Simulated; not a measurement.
**Single-point calculation of C5H4Cl3FTi**

C5H4Cl3FTi (Ti(C5H4F)Cl3), computed with RHF/6-31G.

The geometry comes from this level: PBE-D4/def2-SVP.

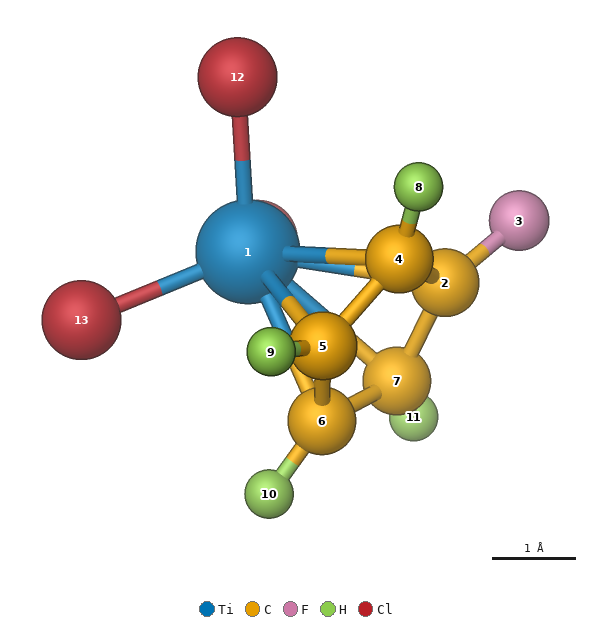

The structure as given in the input (ball-and-stick view, seen at a tilt; atoms are numbered from 1 in the order of the input). Sticks mark near contacts. Bond lengths as drawn: Cl–Ti 2.21 to 2.22 Å, C–C 1.42 to 1.43 Å, C–F 1.33 Å, C–H 1.09 to 1.10 Å and C–Ti 2.34 to 2.43 Å.

Results in brief:

```csv
quantity,value
outcome,converged
total energy,−68515.7523 eV
SCF solution under orbital rotations,stable
HOMO,−10.69 eV
LUMO,0.35 eV
hardware,"4 threads of Arm Neoverse V1, 23 GiB of memory available, shared host"
wall time,2.4 s (CPU time 8.8 s)
peak memory,0.42 GiB
```

Input:
```yaml
crystal:
  periodic: [false, false, false]
  atoms:
    - {symbol: Ti, position_ang: [-0.026369, 0.063971, -1.256777]}
    - {symbol: C, position_ang: [0.470799, -1.099227, 0.814252]}
    - {symbol: F, position_ang: [0.991807, -2.320817, 0.820996]}
    - {symbol: C, position_ang: [1.220466, 0.108640, 0.784343]}
    - {symbol: C, position_ang: [0.274464, 1.176880, 0.774749]}
    - {symbol: C, position_ang: [-1.038776, 0.616412, 0.785877]}
    - {symbol: C, position_ang: [-0.921856, -0.803613, 0.793059]}
    - {symbol: H, position_ang: [2.311907, 0.184797, 0.751523]}
    - {symbol: H, position_ang: [0.516486, 2.244699, 0.719648]}
    - {symbol: H, position_ang: [-1.977498, 1.179802, 0.740613]}
    - {symbol: H, position_ang: [-1.731382, -1.539999, 0.762459]}
    - {symbol: Cl, position_ang: [1.980691, 0.046221, -2.191742]}
    - {symbol: Cl, position_ang: [-1.030570, 1.828992, -2.139892]}
    - {symbol: Cl, position_ang: [-1.040160, -1.686767, -2.159106]}
basis:
  gaussian: {orbitals: 6-31G}
hamiltonian: {xc: hf}
scf: {omitted_lower_state_checks: [starts]}
output: {orbitals: {seedname: orbitals}}
```

Command:
```bash
dft run in.yaml --threads 4 --pin off --events-out ev --progress --plain --max-ram 6963MiB
```

The program's output:
```
Functional definition: HF
  name "HF"
  cite "Fock, Z. Phys. 61, 126 (1930) doi:10.1007/BF01340294"
  parent pbe
  exchange = exact_x
  correlation = 0
these checks for a lower state are left out or cut short: starts
1662 factors; integrals over basis functions are off by at most 1.9e-4 eV
mean field evaluation 1: about -68505.6476 eV, gradient 5.4e1 eV
mean field evaluation 2: about -68505.6618 eV, gradient 5.4e1 eV
mean field evaluation 4: about -68515.2552 eV, gradient 1.3e1 eV
mean field evaluation 8: about -68515.7501 eV, gradient 3.8e-1 eV
mean field -68515.75233471 eV, -2517.9074566557 hartree, gradient 2.0e-5 eV, S^2 0.000000; 0 other end points of the search recorded, 0 dependent functions left out
reference -68515.75233471 eV, -2517.9074566557 hartree; 58, 58 occupied and 72, 72 virtual orbitals, 1662 factors
Total energy: -68515.75233471 eV, -2517.9074566557 hartree
Checks for a lower state left out: starts
```

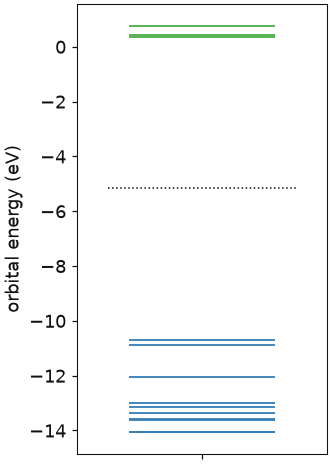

Orbital energies near the frontier; the dotted line parts filled from empty levels, and levels within 0.02 eV of each other stand side by side. Highest filled −10.69 eV, lowest empty 0.35 eV, 11.04 eV apart.
